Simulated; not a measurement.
# C₄H₇FO: a spread of methods and bases

Aim: run C₄H₇FO under a spread of inputs, and see what each costs and gives.

The runs use an electronic-structure code, Gaussian basis; the settings change from run to run.

## 1. The molecule

The structure was relaxed beforehand with PBE0-D4 in a triple-zeta def2 set.

SMILES `FC1CCOC1`, 13 atoms, charge 0, spin multiplicity 1.

Atoms are counted from 1 here; the program's logs count them from 0.

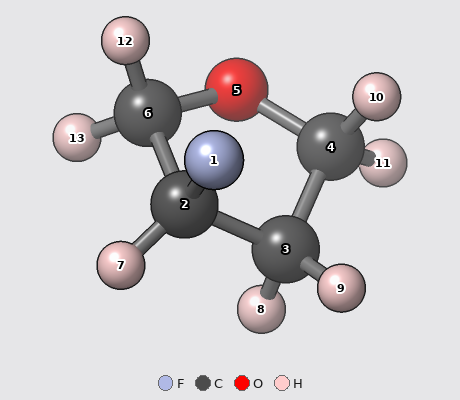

The geometry (fluorine light blue, carbon dark grey, oxygen red, hydrogen pink); atoms are numbered from 1 in the order of the file.

Geometry (Å):

```xyz
13

F    -0.7535    0.9514    1.5744
C    -0.8523    0.5393    0.2485
C    -0.5345   -0.9389    0.1603
C     0.9818   -0.9109    0.0811
O     1.2752    0.2053   -0.7401
C     0.2603    1.1800   -0.5694
H    -1.8543    0.8078   -0.0911
H    -0.9557   -1.3488   -0.7616
H    -0.9357   -1.4895    1.0111
H     1.4210   -0.7851    1.0798
H     1.4175   -1.7961   -0.3844
H     0.6431    2.0576   -0.0372
H    -0.0925    1.4932   -1.5567
```

## 2. RPA/6-31++G**

Options: density fitting with def2-universal-jkfit.

in.yaml reads:

```yaml
crystal:
  periodic: [false, false, false]
  atoms:
    - {symbol: F, position_ang: [-0.753469, 0.951388, 1.574361]}
    - {symbol: C, position_ang: [-0.852266, 0.539293, 0.248548]}
    - {symbol: C, position_ang: [-0.534495, -0.938903, 0.160251]}
    - {symbol: C, position_ang: [0.981779, -0.910895, 0.081057]}
    - {symbol: O, position_ang: [1.275206, 0.205315, -0.740056]}
    - {symbol: C, position_ang: [0.260307, 1.180012, -0.569356]}
    - {symbol: H, position_ang: [-1.854323, 0.807771, -0.091123]}
    - {symbol: H, position_ang: [-0.955691, -1.348791, -0.761560]}
    - {symbol: H, position_ang: [-0.935673, -1.489546, 1.011112]}
    - {symbol: H, position_ang: [1.420982, -0.785075, 1.079845]}
    - {symbol: H, position_ang: [1.417503, -1.796122, -0.384415]}
    - {symbol: H, position_ang: [0.643095, 2.057591, -0.037190]}
    - {symbol: H, position_ang: [-0.092452, 1.493160, -1.556674]}
basis:
  gaussian: {orbitals: "6-31++G**", fitting: {mean_field: def2-universal-jkfit}}
hamiltonian: {xc: {name: HF}}
correlation: {method: rpa}
```

Command:

```
$ dft run in.yaml --threads 4 --pin off --events-out ev --progress --plain --max-ram 10444MiB
```

The log of the run:

```text
Functional definition: HF
  name "HF"
  cite "Fock, Z. Phys. 61, 126 (1930) doi:10.1007/BF01340294"
  parent pbe
  exchange = exact_x
  correlation = 0
580 factors; integrals over basis functions are off by at most 2.0e-1 eV
mean field evaluation 1: about -8971.6712 eV, gradient 4.0e1 eV
mean field evaluation 2: about -8975.0250 eV, gradient 1.8e1 eV
mean field evaluation 4: about -8975.7222 eV, gradient 1.2e0 eV
mean field -8975.72557180 eV, -329.8518307983 hartree, gradient 3.0e-6 eV, S^2 0.000000; 0 other end points of the search recorded, 0 dependent functions left out
6 core orbitals not correlated: weight in the atoms' cores, before any rotation towards them, 1.000 or more for the frozen orbitals, at most 0.000 for the correlated occupied ones
reference -8975.72557180 eV, -329.8518307983 hartree; 18, 18 occupied and 132, 132 virtual orbitals, 580 factors
Total energy: -9004.15344245 eV, -330.8965357757 hartree
```

Wall time 1 s (4 threads of AMD EPYC 7R43, shared host).

## 3. CCSD/def2-SVPD

Set apart from the defaults: correlated electrons set to all, the search for lower states set to light.

in.yaml, as its differences from that of step 2:

```diff
@@ -17,4 +17,5 @@
 basis:
-  gaussian: {orbitals: "6-31++G**", fitting: {mean_field: def2-universal-jkfit}}
+  gaussian: {orbitals: def2-SVPD}
 hamiltonian: {xc: {name: HF}}
-correlation: {method: rpa}
+correlation: {method: ccsd, electrons: all}
+scf: {lower_state_search: light}
```

The command is unchanged.

The log of the run (excerpt; [...] marks lines left out):

```text
Functional definition: HF
  name "HF"
  cite "Fock, Z. Phys. 61, 126 (1930) doi:10.1007/BF01340294"
  parent pbe
[...]
1803 factors; integrals over basis functions are off by at most 1.2e-3 eV
[...]
mean field -8968.87355951 eV, -329.6000239910 hartree, gradient 1.6e-6 eV, S^2 0.000000; 0 other end points of the search recorded, 0 dependent functions left out
reference -8968.87355951 eV, -329.6000239910 hartree; 24, 24 occupied and 158, 158 virtual orbitals, 1803 factors
second order -26.58899667 eV of doubles, -0.00000000 eV of singles
cycle   1  -27.09296360 eV  change   -5.0e-1 eV  update   1.2e-1
[...]
cycle   9  -27.89315356 eV  change    6.2e-6 eV  update   2.0e-5
Total energy: -8996.76671306 eV, -330.6250784776 hartree
```

Run time: 54 s. Hardware: 4 threads of AMD EPYC 7R43, shared host; peak memory 3.1 GiB.

T1 0.010.

## 4. B2GP-PLYP/def2-SVPD

in.yaml, as its differences from that of step 3:

```diff
@@ -18,4 +18,3 @@
   gaussian: {orbitals: def2-SVPD}
-hamiltonian: {xc: {name: HF}}
-correlation: {method: ccsd, electrons: all}
-scf: {lower_state_search: light}
+hamiltonian: {xc: {name: B2GP-PLYP}}
+output: {forces: true}
```

The command is unchanged.

The log of the run (excerpt; [...] marks lines left out):

```text
Functional definition: B2GP-PLYP
  name "B2GP-PLYP"
  cite "Karton, Tarnopolsky, Lamère, Schatz & Martin, J. Phys. Chem. A 112, 12868 (2008) doi:10.1021/jp801805p"
  cite "Becke, Phys. Rev. A 38, 3098 (1988) doi:10.1103/PhysRevA.38.3098"
  cite "Lee, Yang & Parr, Phys. Rev. B 37, 785 (1988) doi:10.1103/PhysRevB.37.785"
[...]
1803 factors; integrals over basis functions are off by at most 1.2e-3 eV
[...]
mean field -8998.24447303 eV, -330.6793851546 hartree, gradient 7.0e-6 eV, S^2 0.000000; 0 other end points of the search recorded, 0 dependent functions left out
6 core orbitals not correlated: weight in the atoms' cores, before any rotation towards them, 1.000 or more for the frozen orbitals, at most 0.000 for the correlated occupied ones
reference -8998.24459981 eV, -330.6793898137 hartree; 18, 18 occupied and 158, 158 virtual orbitals, 1803 factors
[...]
Atom 3 at     0.981779    -0.910895     0.081057 Å, force     0.135853    -0.235563     0.070225 eV/Å
Atom 4 at     1.275206     0.205315    -0.740056 Å, force     0.108866     0.021240    -0.070159 eV/Å
Atom 5 at     0.260307     1.180012    -0.569356 Å, force    -0.023765     0.280488    -0.084776 eV/Å
Atom 6 at    -1.854323     0.807771    -0.091123 Å, force    -0.106171     0.037296    -0.030054 eV/Å
Atom 7 at    -0.955691    -1.348791    -0.761560 Å, force    -0.049101    -0.049229    -0.120813 eV/Å
Atom 8 at    -0.935673    -1.489546     1.011112 Å, force    -0.049968    -0.073499     0.123103 eV/Å
Atom 9 at     1.420982    -0.785075     1.079845 Å, force     0.051788     0.027449     0.091892 eV/Å
Atom 10 at     1.417503    -1.796122    -0.384415 Å, force     0.051198    -0.092453    -0.043823 eV/Å
Atom 11 at     0.643095     2.057591    -0.037190 Å, force     0.050627     0.079525     0.047276 eV/Å
Atom 12 at    -0.092452     1.493160    -1.556674 Å, force    -0.037686     0.033498    -0.101804 eV/Å
Dipole moment:    -0.289207    -0.195393    -0.171839 e Å
```

It took 14 s on 4 threads of AMD EPYC 7R43, shared host; peak memory 0.72 GiB.

Largest force 0.305 eV/Å, dipole 1.87 D.

## 5. r2SCAN/def2-mTZVP

Set apart from the defaults: rVV10 dispersion.

in.yaml, as its differences from that of step 4:

```diff
@@ -17,4 +17,4 @@
 basis:
-  gaussian: {orbitals: def2-SVPD}
-hamiltonian: {xc: {name: B2GP-PLYP}}
+  gaussian: {orbitals: def2-mTZVP}
+hamiltonian: {xc: {name: r2SCAN}, dispersion: rvv10}
 output: {forces: true}
```

Launched as before.

The log of the run (excerpt; [...] marks lines left out):

```text
Functional definition: r2SCAN+rVV10
  name "r2SCAN+rVV10"
  cite "Furness, Kaplan, Ning, Perdew & Sun, J. Phys. Chem. Lett. 11, 8208 (2020) doi:10.1021/acs.jpclett.0c02405"
  cite "Furness, Kaplan, Ning, Perdew & Sun, J. Phys. Chem. Lett. 11, 9248 (2020) doi:10.1021/acs.jpclett.0c03077"
  cite "Vydrov & Van Voorhis, J. Chem. Phys. 133, 244103 (2010) doi:10.1063/1.3521275"
  cite "Sabatini, Gorni & de Gironcoli, Phys. Rev. B 87, 041108(R) (2013) doi:10.1103/PhysRevB.87.041108"
  cite "Ning et al., Phys. Rev. B 106, 075422 (2022) doi:10.1103/PhysRevB.106.075422"
  parent "r2scan"
[...]
1339 factors; their error is unknown
[...]
mean field -9022.02843327 eV, -331.5534295722 hartree, gradient 8.3e-5 eV, S^2 0.000000; 0 other end points of the search recorded, 0 dependent functions left out
[...]
Atom 3 at     0.981779    -0.910895     0.081057 Å, force     0.000219    -0.287199     0.231678 eV/Å
Atom 4 at     1.275206     0.205315    -0.740056 Å, force     0.436350     0.015586    -0.378081 eV/Å
Atom 5 at     0.260307     1.180012    -0.569356 Å, force    -0.190362     0.287378     0.006226 eV/Å
Atom 6 at    -1.854323     0.807771    -0.091123 Å, force    -0.073480     0.012323    -0.029870 eV/Å
Atom 7 at    -0.955691    -1.348791    -0.761560 Å, force    -0.017147    -0.016487    -0.055232 eV/Å
Atom 8 at    -0.935673    -1.489546     1.011112 Å, force    -0.022318    -0.027406     0.044492 eV/Å
Atom 9 at     1.420982    -0.785075     1.079845 Å, force     0.020075     0.000443     0.083256 eV/Å
Atom 10 at     1.417503    -1.796122    -0.384415 Å, force     0.028113    -0.039581    -0.010386 eV/Å
Atom 11 at     0.643095     2.057591    -0.037190 Å, force     0.010235     0.063187     0.029868 eV/Å
Atom 12 at    -0.092452     1.493160    -1.556674 Å, force    -0.020249     0.030763    -0.054376 eV/Å
Dipole moment:    -0.273445    -0.188853    -0.169761 e Å
```

Run time: 4.7 s. Hardware: 4 threads of AMD EPYC 7R43, shared host.

Largest force 0.578 eV/Å, dipole 1.79 D.

## 6. r2SCAN50/def2-mTZVP

Options: D4 dispersion, the search for lower states set to light.

in.yaml, as its differences from that of step 5:

```diff
@@ -18,3 +18,3 @@
   gaussian: {orbitals: def2-mTZVP}
-hamiltonian: {xc: {name: r2SCAN}, dispersion: rvv10}
-output: {forces: true}
+hamiltonian: {xc: {name: r2SCAN50}, dispersion: d4}
+scf: {lower_state_search: light}
```

The command is unchanged.

The log of the run (excerpt; [...] marks lines left out):

```text
Functional definition: r2SCAN50
  name "r2SCAN50"
  cite "Bursch, Neugebauer, Ehlert & Grimme, J. Chem. Phys. 156, 134105 (2022) doi:10.1063/5.0086040"
  cite "Furness, Kaplan, Ning, Perdew & Sun, J. Phys. Chem. Lett. 11, 8208 (2020) doi:10.1021/acs.jpclett.0c02405"
  cite "Furness, Kaplan, Ning, Perdew & Sun, J. Phys. Chem. Lett. 11, 9248 (2020) doi:10.1021/acs.jpclett.0c03077"
  parent r2scan
[...]
1527 factors; their error is unknown
[...]
mean field -9022.08777827 eV, -331.5556104608 hartree, gradient 9.8e-6 eV, S^2 0.000000; 0 other end points of the search recorded, 0 dependent functions left out
reference -9022.08778507 eV, -331.5556107106 hartree; 24, 24 occupied and 116, 116 virtual orbitals, 1527 factors
Total energy: -9022.16637419 eV, -331.5584988074 hartree
```

Wall time 2.9 s (4 threads of AMD EPYC 7R43, shared host); peak memory 0.31 GiB.

## 7. HF/6-31G*

Set apart from the defaults: multiplicity 3, restricted open-shell orbitals.

in.yaml, as its differences from that of step 6:

```diff
@@ -17,4 +17,4 @@
 basis:
-  gaussian: {orbitals: def2-mTZVP}
-hamiltonian: {xc: {name: r2SCAN50}, dispersion: d4}
-scf: {lower_state_search: light}
+  gaussian: {orbitals: "6-31G*"}
+magnetization: {spin_polarized: false, initial_magnetization: 2}
+hamiltonian: {xc: {name: HF}}
```

The command is unchanged.

The log of the run (excerpt; [...] marks lines left out):

```text
Functional definition: HF
  name "HF"
  cite "Fock, Z. Phys. 61, 126 (1930) doi:10.1007/BF01340294"
  parent pbe
[...]
1060 factors; integrals over basis functions are off by at most 6.6e-4 eV
[...]
mean field -8966.06484553 eV, -329.4968056561 hartree, gradient 2.3e-5 eV, S^2 2.000000; 1 other end points of the search recorded, 0 dependent functions left out
reference -8966.06484553 eV, -329.4968056561 hartree; 25, 23 occupied and 79, 81 virtual orbitals, 1060 factors
Total energy: -8966.06484553 eV, -329.4968056561 hartree
```

Run time: 6 s. Hardware: 4 threads of AMD EPYC 7R43, shared host.

## 8. PBE/pcseg-2

Options: density fitting with cc-pVTZ-jkfit, D3(BJ) with three-body dispersion.

in.yaml, as its differences from that of step 7:

```diff
@@ -17,4 +17,3 @@
 basis:
-  gaussian: {orbitals: "6-31G*"}
-magnetization: {spin_polarized: false, initial_magnetization: 2}
-hamiltonian: {xc: {name: HF}}
+  gaussian: {orbitals: pcseg-2, fitting: {mean_field: cc-pVTZ-jkfit}}
+hamiltonian: {xc: {name: PBE}, dispersion: d3bjatm}
```

Same command.

The log of the run:

```text
Functional definition: PBE
  name "PBE"
  cite "Perdew, Burke & Ernzerhof, Phys. Rev. Lett. 77, 3865 (1996) doi:10.1103/PhysRevLett.77.3865"
  parent pbe
  parameter kappa = 0.804
  parameter beta = 0.06672455060314922
  exchange = pbe_x(kappa = kappa, mu = beta*pi^2/3)
  correlation = pbe_c(beta = beta)
684 factors; integrals over basis functions are off by at most 7.7e-1 eV
mean field evaluation 1: about -9006.1432 eV, gradient 7.4e1 eV
mean field evaluation 2: about -8981.6958 eV, gradient 1.3e2 eV
mean field evaluation 4: about -9018.6082 eV, gradient 1.3e1 eV
mean field evaluation 8: about -9018.8834 eV, gradient 3.1e-1 eV
mean field evaluation 16: about -9018.8836 eV, gradient 7.1e-5 eV
mean field -9018.88361350 eV, -331.4378595771 hartree, gradient 7.1e-5 eV, S^2 0.000000; 0 other end points of the search recorded, 0 dependent functions left out
reference -9018.88366375 eV, -331.4378614240 hartree; 24, 24 occupied and 254, 254 virtual orbitals, 684 factors
Total energy: -9019.14441673 eV, -331.4474439193 hartree
```

Run time: 2.5 s. Hardware: 4 threads of AMD EPYC 7R43, shared host; peak memory 0.44 GiB.

## 9. PBE/aug-cc-pVTZ

Options: charge +1, multiplicity 2, coordinates scaled by 1.05, D4 dispersion, relativity set to scalar.

in.yaml reads:

```yaml
crystal:
  periodic: [false, false, false]
  atoms:
    - {symbol: F, position_ang: [-0.791142, 0.998957, 1.653079]}
    - {symbol: C, position_ang: [-0.894880, 0.566258, 0.260976]}
    - {symbol: C, position_ang: [-0.561220, -0.985848, 0.168263]}
    - {symbol: C, position_ang: [1.030868, -0.956440, 0.085110]}
    - {symbol: O, position_ang: [1.338966, 0.215581, -0.777059]}
    - {symbol: C, position_ang: [0.273323, 1.239012, -0.597823]}
    - {symbol: H, position_ang: [-1.947039, 0.848159, -0.095680]}
    - {symbol: H, position_ang: [-1.003475, -1.416230, -0.799638]}
    - {symbol: H, position_ang: [-0.982457, -1.564023, 1.061667]}
    - {symbol: H, position_ang: [1.492031, -0.824328, 1.133837]}
    - {symbol: H, position_ang: [1.488379, -1.885928, -0.403636]}
    - {symbol: H, position_ang: [0.675249, 2.160470, -0.039050]}
    - {symbol: H, position_ang: [-0.097075, 1.567818, -1.634508]}
basis:
  gaussian: {orbitals: aug-cc-pVTZ}
total_charge: 1
magnetization: {spin_polarized: true, initial_magnetization: 1}
hamiltonian: {xc: {name: PBE}, dispersion: d4, pseudopotentials: {relativity: scalar}}
output: {forces: true}
```

The command is unchanged.

The log of the run (excerpt; [...] marks lines left out):

```text
Functional definition: PBE
  name "PBE"
  cite "Perdew, Burke & Ernzerhof, Phys. Rev. Lett. 77, 3865 (1996) doi:10.1103/PhysRevLett.77.3865"
  parent pbe
[...]
1661 factors; their error is unknown
[...]
mean field -9013.73024074 eV, -331.2484766213 hartree, gradient 1.4e-5 eV, S^2 0.752421; 6 other end points of the search recorded, 0 dependent functions left out
[...]
reference -9013.73029103 eV, -331.2484784696 hartree; 24, 23 occupied and 413, 414 virtual orbitals, 1661 factors
Total energy: -9013.94234989 eV, -331.2562714891 hartree
Relativity: scalar
Atom 0 at    -0.791142     0.998957     1.653079 Å, force     0.189851    -0.467035    -2.003467 eV/Å
Atom 1 at    -0.894880     0.566258     0.260976 Å, force    -0.105209    -0.236072     0.138773 eV/Å
Atom 2 at    -0.561220    -0.985848     0.168263 Å, force     0.234858     0.621282     0.376909 eV/Å
Atom 3 at     1.030868    -0.956440     0.085110 Å, force    -1.385935    -0.555797    -1.180774 eV/Å
Atom 4 at     1.338966     0.215581    -0.777059 Å, force    -0.956591     0.179835     1.897067 eV/Å
Atom 5 at     0.273323     1.239012    -0.597823 Å, force    -1.006952    -0.581937     0.769675 eV/Å
Atom 6 at    -1.947039     0.848159    -0.095680 Å, force     1.357767    -0.317624     0.437170 eV/Å
Atom 7 at    -1.003475    -1.416230    -0.799638 Å, force     0.641741     0.476383     1.046766 eV/Å
Atom 8 at    -0.982457    -1.564023     1.061667 Å, force     0.639603     0.742029    -1.057617 eV/Å
Atom 9 at     1.492031    -0.824328     1.133837 Å, force    -0.185725     0.219563    -1.043055 eV/Å
Atom 10 at     1.488379    -1.885928    -0.403636 Å, force    -0.158135     1.200425     0.512931 eV/Å
Atom 11 at     0.675249     2.160470    -0.039050 Å, force     0.142526    -0.894057    -0.839036 eV/Å
Atom 12 at    -0.097075     1.567818    -1.634508 Å, force     0.592201    -0.386997     0.944659 eV/Å
Dipole moment:     0.163466    -0.277532    -0.508363 e Å
```

Run time: 36 s. Hardware: 4 threads of AMD EPYC 7R43, shared host; peak memory 1.6 GiB.

Largest force 2.132 eV/Å, ⟨S²⟩ 0.752.

## 10. rPW86-PBE/aug-pcseg-2

This run has D4 dispersion, high accuracy, the search for lower states set to full.

in.yaml reads:

```yaml
crystal:
  periodic: [false, false, false]
  atoms:
    - {symbol: F, position_ang: [-0.753469, 0.951388, 1.574361]}
    - {symbol: C, position_ang: [-0.852266, 0.539293, 0.248548]}
    - {symbol: C, position_ang: [-0.534495, -0.938903, 0.160251]}
    - {symbol: C, position_ang: [0.981779, -0.910895, 0.081057]}
    - {symbol: O, position_ang: [1.275206, 0.205315, -0.740056]}
    - {symbol: C, position_ang: [0.260307, 1.180012, -0.569356]}
    - {symbol: H, position_ang: [-1.854323, 0.807771, -0.091123]}
    - {symbol: H, position_ang: [-0.955691, -1.348791, -0.761560]}
    - {symbol: H, position_ang: [-0.935673, -1.489546, 1.011112]}
    - {symbol: H, position_ang: [1.420982, -0.785075, 1.079845]}
    - {symbol: H, position_ang: [1.417503, -1.796122, -0.384415]}
    - {symbol: H, position_ang: [0.643095, 2.057591, -0.037190]}
    - {symbol: H, position_ang: [-0.092452, 1.493160, -1.556674]}
basis:
  gaussian: {orbitals: aug-pcseg-2}
hamiltonian: {xc: {name: rPW86-PBE}, dispersion: d4}
accuracy: high
scf: {lower_state_search: full}
output: {forces: true}
```

Launched as before.

The log of the run (excerpt; [...] marks lines left out):

```text
Functional definition: rPW86-PBE
  name "rPW86-PBE"
  cite "Murray, Lee & Langreth, J. Chem. Theory Comput. 5, 2754 (2009) doi:10.1021/ct900365q"
  cite "Perdew, Burke & Ernzerhof, Phys. Rev. Lett. 77, 3865 (1996) doi:10.1103/PhysRevLett.77.3865"
  parent pbe
[...]
6486 factors; integrals over basis functions are off by at most 3.5e-9 eV
[...]
mean field -9047.26107872 eV, -332.4807121891 hartree, gradient 6.6e-8 eV, S^2 0.000000; 0 other end points of the search recorded, 0 dependent functions left out
[...]
reference -9047.26109876 eV, -332.4807129255 hartree; 24, 24 occupied and 413, 413 virtual orbitals, 6486 factors
Total energy: -9047.54547031 eV, -332.4911633873 hartree
Atom 0 at    -0.753469     0.951388     1.574361 Å, force     0.041084     0.355472     1.096144 eV/Å
Atom 1 at    -0.852266     0.539293     0.248548 Å, force    -0.382332    -0.096111    -0.716899 eV/Å
[...]
Atom 3 at     0.981779    -0.910895     0.081057 Å, force     0.164216    -0.629971     0.341125 eV/Å
Atom 4 at     1.275206     0.205315    -0.740056 Å, force     0.796095     0.083560    -0.586387 eV/Å
Atom 5 at     0.260307     1.180012    -0.569356 Å, force    -0.303587     0.639640    -0.121727 eV/Å
Atom 6 at    -1.854323     0.807771    -0.091123 Å, force    -0.109131     0.026019    -0.054942 eV/Å
Atom 7 at    -0.955691    -1.348791    -0.761560 Å, force    -0.051209    -0.062950    -0.074461 eV/Å
Atom 8 at    -0.935673    -1.489546     1.011112 Å, force    -0.047593    -0.060662     0.064470 eV/Å
Atom 9 at     1.420982    -0.785075     1.079845 Å, force     0.061072    -0.015544     0.126001 eV/Å
Atom 10 at     1.417503    -1.796122    -0.384415 Å, force     0.056756    -0.081087    -0.026753 eV/Å
Atom 11 at     0.643095     2.057591    -0.037190 Å, force     0.039920     0.115766     0.037643 eV/Å
Atom 12 at    -0.092452     1.493160    -1.556674 Å, force    -0.029580     0.064414    -0.102257 eV/Å
Dipole moment:    -0.261115    -0.183358    -0.164045 e Å
```

It took 1.9 min on 4 threads of AMD EPYC 7R43, shared host; peak memory 7.5 GiB.

Largest force 1.153 eV/Å, dipole 1.72 D.

## 11. The runs in one table

```tsv
level	charge	multiplicity	geometry	functions	energy (eV)	time
RPA/6-31++G**	0	1	relaxed	156	-9004.153	1 s
CCSD/def2-SVPD	0	1	relaxed	182	-8996.767	54 s
B2GP-PLYP/def2-SVPD	0	1	relaxed	182	-9009.050	14 s
r2SCAN/def2-mTZVP	0	1	relaxed	140	-9022.028	4.7 s
r2SCAN50/def2-mTZVP	0	1	relaxed	140	-9022.166	2.9 s
HF/6-31G*	0	3	relaxed	104	-8966.065	6 s
PBE/pcseg-2	0	1	relaxed	278	-9019.144	2.5 s
PBE/aug-cc-pVTZ	1	2	scaled	437	-9013.942	36 s
rPW86-PBE/aug-pcseg-2	0	1	relaxed	437	-9047.545	1.9 min
```

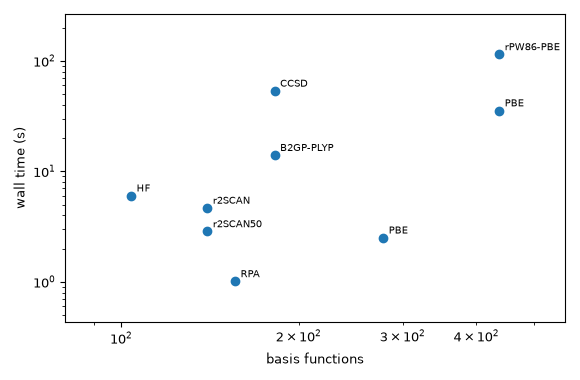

Wall time against the number of basis functions (shared host).

## 12. Summary of results

| quantity | value |
| --- | --- |
| runs | 9 |
| quickest | RPA/6-31++G**, 1 s |
| slowest | rPW86-PBE/aug-pcseg-2, 1.9 min |
| spread of total energies, same state and geometry | 50.8 eV |
| dipole, same state and geometry | 1.72 to 1.87 D |

**Reading.** rPW86-PBE/aug-pcseg-2 took 113 times as long as RPA/6-31++G**. The jobs differ in tasks and options as well as level. The totals spread over 51 eV; they can't be compared across methods or bases. At the PBE0-D4/def2-TZVP geometry and in the same state, runs without warnings or point charges leave forces up to 1.15 eV/Å (rPW86-PBE/aug-pcseg-2). At that geometry and state the dipole changes by 8 % between the lowest and highest value.
